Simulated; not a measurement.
## CH6Cl2Si: single-point calculation

System: CH6Cl2Si.
Method: RKS PBE0-D4/def2-TZVPP.

The geometry is the reactant side of a reaction. The reaction was set up to form Si1–H7 and C2–H6 and to break Si1–C2 and H6–H7 (atoms counted from 1 in the order of the input); sticks are drawn by distance alone. The geometry comes from this level: PBE0-D4/def2-TZVP.

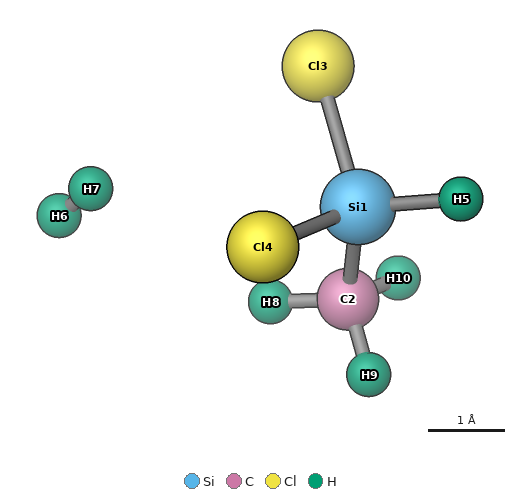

**Figure 1.** The structure as given in the input (ball-and-stick view, seen at a tilt; atoms are numbered from 1 in the order of the input). Bond lengths as drawn: Cl–Si 2.05 Å, C–H 1.09 Å, C–Si 1.85 Å, H–H 0.75 Å and H–Si 1.48 Å.

## The input
```yaml
crystal:
  periodic: [false, false, false]
  atoms:
    - {symbol: Si, position_ang: [0.108122, 0.899711, -0.781622]}
    - {symbol: C, position_ang: [1.225658, -0.302785, 0.064215]}
    - {symbol: Cl, position_ang: [-1.279080, -0.110545, -1.902215]}
    - {symbol: Cl, position_ang: [-0.876192, 2.033516, 0.613323]}
    - {symbol: H, position_ang: [0.814288, 1.829367, -1.687027]}
    - {symbol: H, position_ang: [-2.131005, -1.633512, 1.733294]}
    - {symbol: H, position_ang: [-2.225406, -1.071855, 1.250599]}
    - {symbol: H, position_ang: [0.650209, -0.961296, 0.717623]}
    - {symbol: H, position_ang: [1.964191, 0.230800, 0.667130]}
    - {symbol: H, position_ang: [1.749114, -0.913303, -0.675318]}
basis:
  gaussian: {orbitals: def2-TZVPP}
hamiltonian: {xc: pbe0, dispersion: d4}
output: {orbitals: {seedname: orbitals}}
```

Run on 4 threads of AMD EPYC, 15 GiB of memory available, shared host.

Launch command:
```bash
dft run in.yaml --threads 4 --pin off --events-out ev --progress --plain --max-ram 9574MiB
```

## The program's output
```
Functional definition: PBE0
  name "PBE0"
  cite "Adamo & Barone, J. Chem. Phys. 110, 6158 (1999) doi:10.1063/1.478522"
  cite "Perdew, Burke & Ernzerhof, Phys. Rev. Lett. 77, 3865 (1996) doi:10.1103/PhysRevLett.77.3865"
  parent pbe
  parameter a = 0.25
  parameter kappa = 0.804
  parameter beta = 0.06672455060314922
  exchange = (1 - a)*pbe_x(kappa = kappa, mu = beta*pi^2/3) + a*exact_x
  correlation = pbe_c(beta = beta)
1475 factors; their error is unknown
mean field evaluation 1: about -34043.6722 eV, gradient 4.8e1 eV
mean field evaluation 2: about -34042.1880 eV, gradient 5.0e1 eV
mean field evaluation 4: about -34048.8083 eV, gradient 2.2e0 eV
mean field evaluation 8: about -34048.8208 eV, gradient 1.8e-2 eV
mean field evaluation 16: about -34048.8966 eV, gradient 3.1e-5 eV
mean field -34048.89664003 eV, -1251.2738723499 hartree, gradient 3.1e-5 eV, S^2 0.000000; 0 other end points of the search recorded, 0 dependent functions left out
reference -34048.89667422 eV, -1251.2738736066 hartree; 30, 30 occupied and 211, 211 virtual orbitals, 1475 factors
Total energy: -34049.09827955 eV, -1251.2812824659 hartree
```

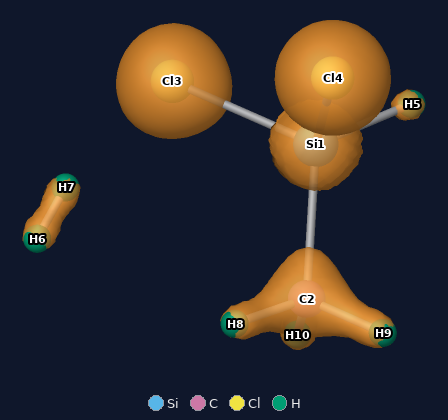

**Figure 2.** Isosurface of the electron density at 1.5 e/Å³ (orange), seen at a tilt. At this value the surface falls into six separate pieces. It is pinched off along the Si···H (3.67 Å), C–Si (1.85 Å) and Si–Cl (2.05 Å) contacts. On the grid the lowest density along these lines, outside the cores, is 0.01 e/Å³ (Si···H, 3.67 Å), 0.87 e/Å³ (C–Si, 1.85 Å), 0.68 e/Å³ (Si–Cl, 2.05 Å) and 1.8 e/Å³ (H–H, 0.75 Å).

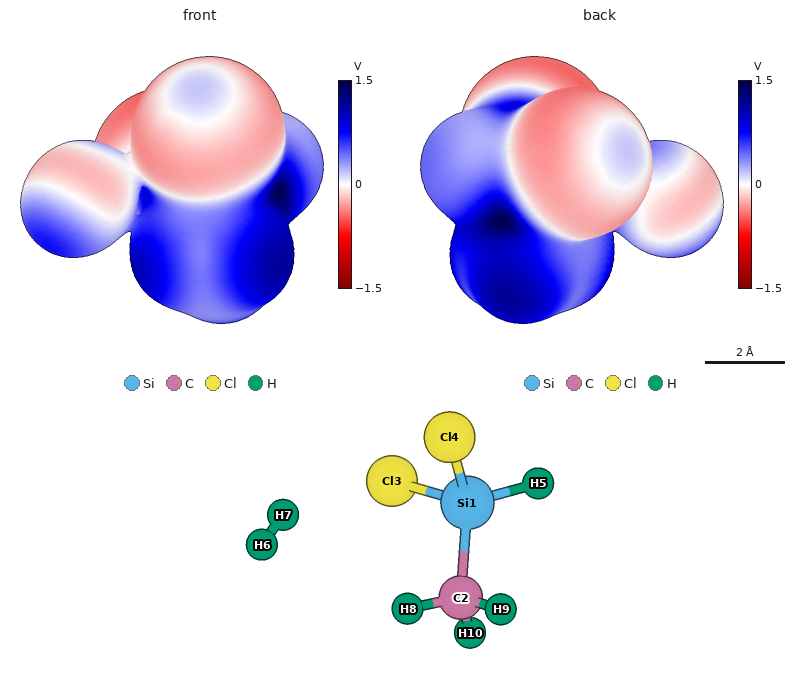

**Figure 3.** The molecular electrostatic potential painted on the density surface at 0.002 e/bohr³, seen at a tilt and from behind; red is negative and blue positive. The bare structure is drawn below in the same view.

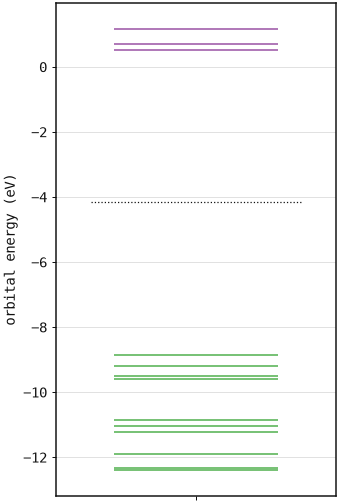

**Figure 4.** Orbital energies near the frontier; the dotted line parts filled from empty levels, and levels within 0.02 eV of each other stand side by side. Highest filled −8.85 eV, lowest empty 0.53 eV, 9.38 eV apart.

## Summary

```tsv
quantity	value
outcome	converged
total energy	−34049.0983 eV
mean-field energy	−34048.8967 eV
dispersion energy	−0.2016 eV
SCF solution under orbital rotations	stable
HOMO	−8.85 eV
LUMO	0.53 eV
wall time	1.1 s (CPU time 3.7 s)
peak memory	0.65 GiB
```
